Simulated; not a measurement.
Consider EuAgSeF.

Input

```
crystal:
  lattice:
    - [-4.1917787986, 4.1917787986, 0.0]
    - [-4.1917787986, -4.1917787986, 0.0]
    - [0.0, 0.0, 9.3524372126]
  atoms:
    - { symbol: Eu, position: [0.75, 0.75, 0.3467368289], spin: 7.44 }
    - { symbol: Eu, position: [0.25, 0.25, 0.3467368289], spin: 7.44 }
    - { symbol: Eu, position: [0.75, 0.25, 0.6532631711], spin: 7.44 }
    - { symbol: Eu, position: [0.25, 0.75, 0.6532631711], spin: 7.44 }
    - { symbol: Ag, position: [0.5, 0.5, 0.0] }
    - { symbol: Ag, position: [0.0, 0.0, 0.0] }
    - { symbol: Ag, position: [0.5, 0.0, 0.0] }
    - { symbol: Ag, position: [0.0, 0.5, 0.0] }
    - { symbol: Se, position: [0.75, 0.25, 0.1973199761] }
    - { symbol: Se, position: [0.25, 0.75, 0.1973199761] }
    - { symbol: Se, position: [0.75, 0.75, 0.8026800239] }
    - { symbol: Se, position: [0.25, 0.25, 0.8026800239] }
    - { symbol: F, position: [0.5, 0.5, 0.5] }
    - { symbol: F, position: [0.0, 0.0, 0.5] }
    - { symbol: F, position: [0.5, 0.0, 0.5] }
    - { symbol: F, position: [0.0, 0.5, 0.5] }
basis:
  ecutwfc: 420
  xc_grid: 2
kpoints:
  mp_grid: { grid: [3, 3, 2], shift: [0.0, 0.0, 0.5] }
hamiltonian:
  xc: pbe
  hubbard: { sites: [{ species: Eu, l: f, u_eff: 6.0 }] }
scf:
  occupations: { method: gaussian, width: 0.02 }
  lower_state_search: "off"
output:
  forces: true
  stress: true
  eigenvalues: true
  populations: true
  hubbard: { sites: [{ species: Eu, l: f }] }
  write_density: true
  write_potential: true
  elf: true
  volumetric_format: npy
magnetization:
  spin_polarized: true
```

Launched as:

```sh
dft run input.yaml --threads 8 --pin off --max-ram 14336MiB --backend cpu --events-out ev --progress --plain --runs-dir out
```

Space group P4/nmm; Hubbard U of 6 eV on Eu f only; spin-polarised.

Computed with DFT PBE+U, scalar-relativistic, plane waves, PAW.

**What can the converged valence pseudo-density, electron localisation function and spin density tell about the bonding?**

Eu–F (2.54 Å): the density is about 0.25 e/Å³ at the midpoint; the ELF is about 0.10 at the midpoint; no shared electron pair shows on this line.
Ag–Se (2.79 Å): ρ at the midpoint is about 0.28 e/Å³; the ELF is about 0.25 at the midpoint and 0.15 at its lowest between the atoms.
The largest spin moments sit on Eu: +6.8 μB (×4) in one cell of 16 atoms: parallel main moments (a ferromagnetic arrangement) in this solution. The cell of the calculation (16 atoms) carries 28.0 μB of net spin moment.

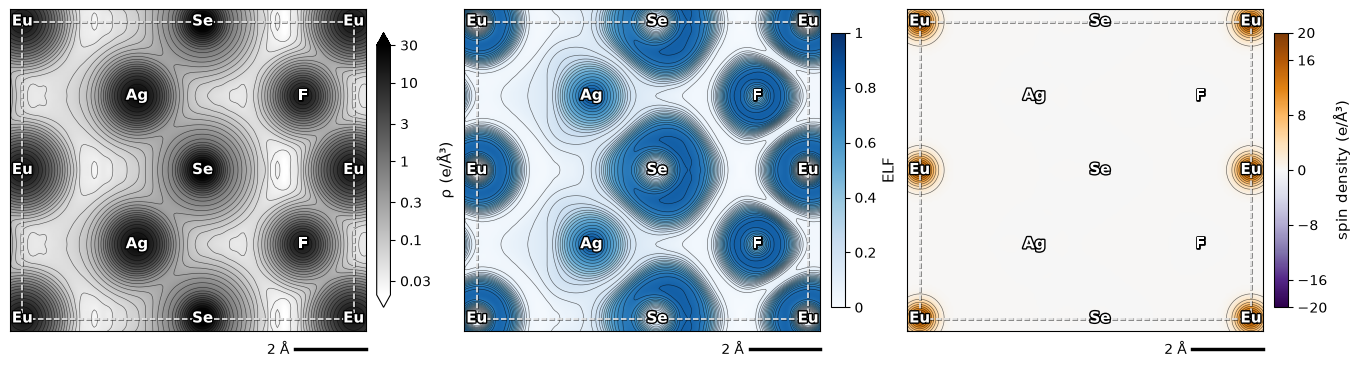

Computed valence pseudo-density, electron localisation function and spin density on the (11̄0) plane of the calculation cell, in this order. 

The density is the valence pseudo-density of a PAW calculation; it isn't the true density close to the nuclei.

Time and hardware: the PBE+U single point behind this (16 atoms in its input) needed 6 s (wall time) on 8 threads of Intel Xeon 6975P-C (Granite Rapids), with a peak memory of 1.6 GiB. The host was shared with other jobs. The program was a development build.
